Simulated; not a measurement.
YCu: geometry relaxation (part 1 of 2)

- system: YCu (Pm-3m, 2 atoms in the cell)
- method: DFT PBEsol, scalar-relativistic, plane waves, PAW, no spin polarisation

The structure was made by swapping elements on the sites of another compound; it need not be a known phase. It belongs to a series of runs on one base structure; here: Tl -> Cu on all its sites, cell and atoms relaxed. Figures and captions count atoms from 1; the log counts them from 0 in places.

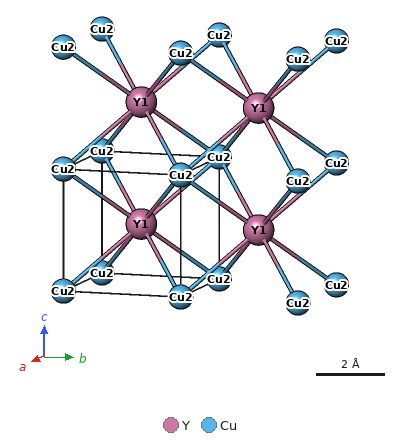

Figure 1. The input geometry (ball-and-stick view of the cell of the calculation, repeated 1 × 2 × 2, seen slightly off an axis; atoms are numbered from 1 in the order of the input). An atom can appear more than once, as a periodic image.

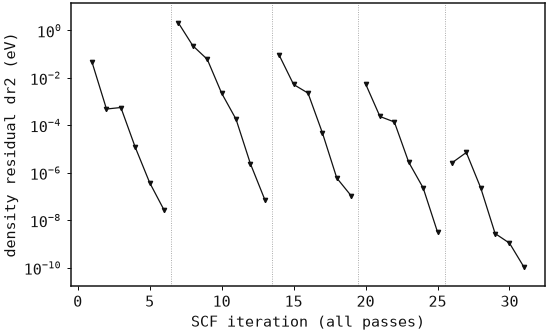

Figure 2. Convergence of the self-consistent field: density residual dr2 against the SCF iteration. The dotted lines part the SCF passes of the relaxation: geometry steps, rejected trials and re-solves on a re-selected basis. The 5 passes take 6 to 7 iterations each, 31 in all.

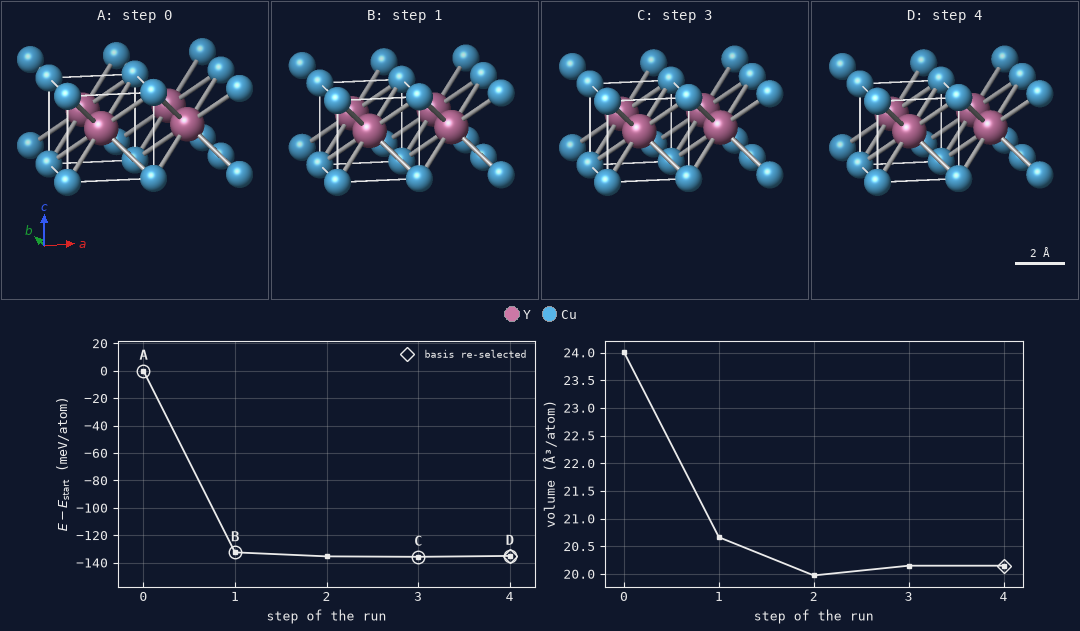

Figure 3. Frames of the relaxation (ball-and-stick view of the cell of the calculation, repeated 2 × 2 × 1, seen slightly off an axis) above the curves, on which the letters mark them (the first geometry is step 0 here and step 1 in the log).

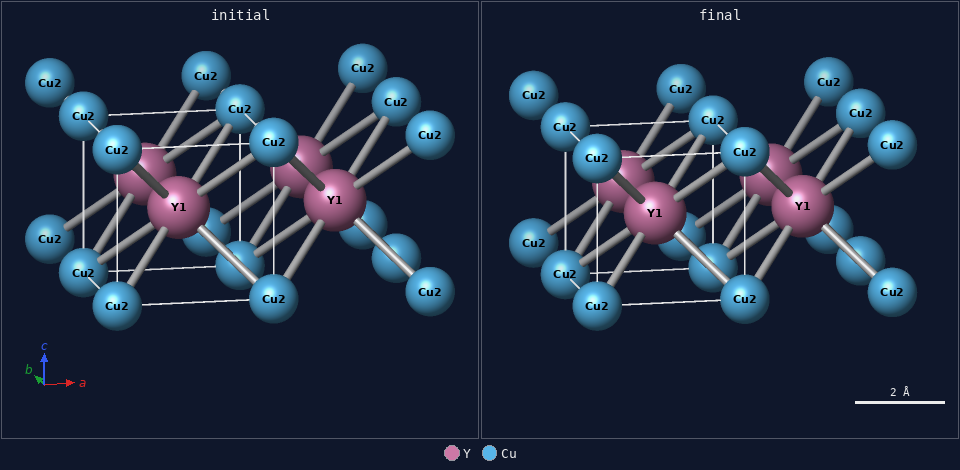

Figure 4. Before (left) and after (right) the relaxation, at one scale (ball-and-stick view of the cell of the calculation, repeated 2 × 2 × 1, seen slightly off an axis). The atoms keep their places relative to the cell (all moves are under 0.005 Å). The drawn cell changes as follows: a = b = c 3.635 → 3.428 Å (−5.7 %); the volume changes by −16.1 %. Among the contacts that change: Y1–Cu2 3.148 → 2.969 Å. The space group stays Pm-3m (No. 221). After 3 geometry steps the energy has fallen by 136 meV per atom. All forces vanish by symmetry, so only the cell relaxes. Pressure: −9.64 GPa at the start and −0.02 GPa at the end. A last SCF at the same geometry on a re-selected plane-wave basis shifts the energy by +0.7 meV per atom. (Atoms are counted from 1 in the order of the input.)

The input that produced these results follows, with the program's output.

**Input file**
```yaml
crystal:
  lattice:
    - [3.634566537, 0.0, 0.0]
    - [0.0, 3.634566537, 0.0]
    - [0.0, 0.0, 3.634566537]
  atoms:
    - { symbol: "Y", position: [0.5, 0.5, 0.5] }
    - { symbol: Cu, position: [0.0, 0.0, 0.0] }
basis:
  ecutwfc: 420
kpoints:
  mp_grid: { grid: [6, 6, 6] }
hamiltonian:
  xc: pbesol
scf:
  occupations: { method: gaussian, width: 0.1 }
output:
  forces: true
  stress: true
  eigenvalues: true
relax:
  adjacent_minimum: "off"
  f_tol: 0.05
  max_steps: 60
  cell: { stress_tol: 0.5 }
```

Launch command:
```bash
dft run input.yaml --threads 1 --pin off --max-ram 2560MiB --backend cpu --events-out ev --progress --plain --runs-dir out
```

**Output**
```
Engine: dft, aarch64-unknown-linux-gnu
Pseudopotentials: kind: paw
Pseudopotential: Y, paw, valence charge 11, recommended cutoff 420 eV (normal), Y.paw
Pseudopotential: Cu, paw, valence charge 19, recommended cutoff 420 eV (normal), Cu.paw
Functional definition: PBEsol
  exchange = pbesol_x
  correlation = pbesol_c
Crystal: 2 atoms, lattice volume = 48.013 Å³
Basis set: ecut = 420 eV, 925 PW (Γ), exchange–correlation on 50×50×50 points (8 copies of the dense FFT grid, shifted against one another)
Bands: 19, of which v1, the nominal top of the filled ones, is band 15 counted from 1 (14 counted from 0)
Symmetry: 48 space group operations
Space group: Pm-3m (ITA 221), of the structure as read, at distance tolerance 3.6e-5 Å
k-points: 20 of 216
Non-local potential: Y, projectors of the file, l = 0: 3, l = 1: 2, l = 2: 2, l = 3: 1
Non-local potential: Cu, projectors of the file, l = 0: 3, l = 1: 2, l = 2: 3, l = 3: 1
PAW form: soft (Blöchl's): semilocal exchange-correlation on the pseudo side does not see the compensation charge
PAW frozen core: Y, regenerated for the run's functional, and the local potential with it (the file was generated under x = pbe(κ = 0.804, μ = 0.2195149727645171), c = pbe(β = 0.06672455060314922))
PAW frozen core: Cu, regenerated for the run's functional, and the local potential with it (the file was generated under x = pbe(κ = 0.804, μ = 0.2195149727645171), c = pbe(β = 0.06672455060314922))
PAW one-centre angular grid: Y, 590 points (default); XC on 64 Gauss nodes
PAW one-centre angular grid: Cu, 590 points (default); XC on 64 Gauss nodes
Initial density: superposition of atomic densities (neutral atoms: chi_scale 0, normalization atom), corrected by the library's trained network
Initial wavefunctions: pseudopotential atomic-orbital guess
Functional: x = pbesol(κ = 0.804, μ = 0.12345679012345678), c = pbesol(β = 0.046)
SCF iter   1: F=—  HF=-10384.040376 eV  |F-HF|=—  |Δ(HF+E_count)|=         —  Δρ=1.24e-2  dr2=4.43e-2  ethr=1.77e-3  ⟨swp⟩=5.5  Hψ=1579  notcnv=0
preconditioner: auto → Resta (q_TF=auto, 2.523 Å⁻¹)  ε∞=6.1  [insulator: Δε(μ)=0.372 eV  Ē_g=10.612 eV  σ=0.100 eV  W_gap=0.87  n_scr=18 (ndim 8)  ℏωp=24.0 eV  f_vac=0.000  D(μ)=0.71/eV (n_scr^D=0)  ε∞_Penn≈6.1]
SCF iter   2: F=—  HF=-10384.034294 eV  |F-HF|=—  |Δ(HF+E_count)|=   6.08e-3  Δρ=1.18e-3  dr2=4.81e-4  ethr=1.48e-4  ⟨swp⟩=2.0  Hψ=705  notcnv=0
SCF iter   3: F=—  HF=-10384.033965 eV  |F-HF|=—  |Δ(HF+E_count)|=   3.29e-4  Δρ=1.24e-3  dr2=5.57e-4  ethr=1.60e-6  ⟨swp⟩=2.0  Hψ=653  notcnv=0
SCF iter   4: F=—  HF=-10384.033820 eV  |F-HF|=—  |Δ(HF+E_count)|=   1.44e-4  Δρ=1.61e-4  dr2=1.17e-5  ethr=1.60e-6  ⟨swp⟩=2.5  Hψ=557  notcnv=0
SCF iter   5: F=—  HF=-10384.033819 eV  |F-HF|=—  |Δ(HF+E_count)|=   1.81e-6  Δρ=3.24e-5  dr2=3.79e-7  ethr=3.91e-8  ⟨swp⟩=2.2  Hψ=558  notcnv=0
SCF iter   6: F=-10384.033819 eV  HF=-10384.033819 eV  |F-HF|=4.47e-10  |Δ(HF+E_count)|=   1.11e-7  Δρ=7.55e-6  dr2=2.66e-8  ethr=3.33e-10  ⟨swp⟩=5.2  Hψ=1529  notcnv=0
SCF 1 converged in 6 iterations: F = -10384.033819 eV  dr2 = 2.66e-8
  greatest PAW one-centre occupation: 1.000 electrons in one spin orbital (limit 2), on the Cu atom at site 1 (counted from 0), in its partial waves of l = 0
relax step   1: F+E_penalty+E_count = -10384.03381868 eV  Δ(F+E_penalty+E_count) = +0.000e0 eV  max|allowed force component| = 6.705e-30 eV/Å  Δτ_max = 0.0000 Å  P = -9.636 GPa  Ω = 48.013 Å³  (6 SCF iters, dr2 threshold 1.00e-7 eV, accepted)
Crystal: 2 atoms, lattice volume = 41.328 Å³
Basis set: ecut = 420 eV, 799 PW (Γ), exchange–correlation on 50×50×50 points (8 copies of the dense FFT grid, shifted against one another)
Initial density: handed on by an earlier stage of this run
Initial wavefunctions: those handed on with the density
SCF iter   1: F=—  HF=-10384.532552 eV  |F-HF|=—  |Δ(HF+E_count)|=         —  Δρ=7.66e-2  dr2=2.03e0  ethr=3.10e-3  ⟨swp⟩=4.7  Hψ=1565  notcnv=0
preconditioner: auto → Resta (q_TF=auto, 2.586 Å⁻¹)  ε∞=6.9  [insulator: Δε(μ)=0.277 eV  Ē_g=10.677 eV  σ=0.100 eV  W_gap=0.88  n_scr=18 (ndim 8)  ℏωp=25.8 eV  f_vac=0.000  D(μ)=0.72/eV (n_scr^D=0)  ε∞_Penn≈6.9]
SCF iter   2: F=—  HF=-10384.344068 eV  |F-HF|=—  |Δ(HF+E_count)|=   1.88e-1  Δρ=2.02e-2  dr2=2.23e-1  ethr=3.10e-3  ⟨swp⟩=2.0  Hψ=613  notcnv=0  defer=5
SCF iter   3: F=—  HF=-10384.307222 eV  |F-HF|=—  |Δ(HF+E_count)|=   3.68e-2  Δρ=1.08e-2  dr2=6.01e-2  ethr=7.44e-4  ⟨swp⟩=1.9  Hψ=436  notcnv=0  defer=5
SCF iter   4: F=—  HF=-10384.298888 eV  |F-HF|=—  |Δ(HF+E_count)|=   8.33e-3  Δρ=1.65e-3  dr2=2.24e-3  ethr=2.00e-4  ⟨swp⟩=1.6  Hψ=419  notcnv=0  defer=5
SCF iter   5: F=—  HF=-10384.298708 eV  |F-HF|=—  |Δ(HF+E_count)|=   1.80e-4  Δρ=7.04e-4  dr2=1.79e-4  ethr=7.45e-6  ⟨swp⟩=1.8  Hψ=602  notcnv=0  defer=5
SCF iter   6: F=—  HF=-10384.298689 eV  |F-HF|=—  |Δ(HF+E_count)|=   1.88e-5  Δρ=8.64e-5  dr2=2.38e-6  ethr=5.98e-7  ⟨swp⟩=2.0  Hψ=470  notcnv=0  defer=5
SCF iter   7: F=-10384.298689 eV  HF=-10384.298689 eV  |F-HF|=3.50e-8  |Δ(HF+E_count)|=   1.42e-8  Δρ=1.39e-5  dr2=7.28e-8  ethr=6.67e-10  ⟨swp⟩=6.6  Hψ=1708  notcnv=0
SCF 2 converged in 7 iterations: F = -10384.298689 eV  dr2 = 7.28e-8
relax step   2: F+E_penalty+E_count = -10384.29868920 eV  Δ(F+E_penalty+E_count) = -2.649e-1 eV  max|allowed force component| = 6.245e-31 eV/Å  Δτ_max = 0.0000 Å  P = -1.918 GPa  Ω = 41.328 Å³  energy of the carried Pulay correction = +9.054e-4 eV  (7 SCF iters, dr2 threshold 2.00e-7 eV, accepted)
Crystal: 2 atoms, lattice volume = 39.947 Å³
Basis set: ecut = 420 eV, 751 PW (Γ), exchange–correlation on 50×50×50 points (8 copies of the dense FFT grid, shifted against one another)
iter 1 solved again at ethr=2.96e-4 eV; its pass at ethr=3.10e-3 eV (dr2=8.89e-2 eV) is discarded
SCF iter   1: F=—  HF=-10384.317068 eV  |F-HF|=—  |Δ(HF+E_count)|=         —  Δρ=1.63e-2  dr2=8.89e-2  ethr=2.96e-4  ⟨swp⟩=1.0  Hψ=2046  notcnv=0
preconditioner: auto → Resta (q_TF=auto, 2.601 Å⁻¹)  ε∞=6.6  [insulator: Δε(μ)=0.347 eV  Ē_g=11.069 eV  σ=0.100 eV  W_gap=0.84  n_scr=18 (ndim 8)  ℏωp=26.3 eV  f_vac=0.000  D(μ)=0.69/eV (n_scr^D=0)  ε∞_Penn≈6.6]
SCF iter   2: F=—  HF=-10384.306471 eV  |F-HF|=—  |Δ(HF+E_count)|=   1.06e-2  Δρ=2.70e-3  dr2=5.20e-3  ethr=2.96e-4  ⟨swp⟩=2.2  Hψ=541  notcnv=0
SCF iter   3: F=—  HF=-10384.304887 eV  |F-HF|=—  |Δ(HF+E_count)|=   1.58e-3  Δρ=1.99e-3  dr2=2.26e-3  ethr=1.73e-5  ⟨swp⟩=2.1  Hψ=516  notcnv=0
SCF iter   4: F=—  HF=-10384.304553 eV  |F-HF|=—  |Δ(HF+E_count)|=   3.33e-4  Δρ=3.48e-4  dr2=4.79e-5  ethr=7.54e-6  ⟨swp⟩=2.1  Hψ=463  notcnv=0  defer=2
SCF iter   5: F=—  HF=-10384.304560 eV  |F-HF|=—  |Δ(HF+E_count)|=   6.60e-6  Δρ=4.25e-5  dr2=5.95e-7  ethr=1.60e-7  ⟨swp⟩=2.0  Hψ=519  notcnv=0  defer=2
SCF iter   6: F=-10384.304561 eV  HF=-10384.304561 eV  |F-HF|=3.75e-8  |Δ(HF+E_count)|=   8.19e-7  Δρ=1.69e-5  dr2=1.06e-7  ethr=6.67e-10  ⟨swp⟩=5.7  Hψ=1635  notcnv=0
SCF 3 converged in 6 iterations: F = -10384.304561 eV  dr2 = 1.06e-7
```

Time and hardware: the PBEsol cell relaxation behind this (2 atoms in its input) took 6.9 s of wall time on one thread of Arm Neoverse V1, with a peak memory of 0.31 GiB. The host was shared, and the program was a development build.
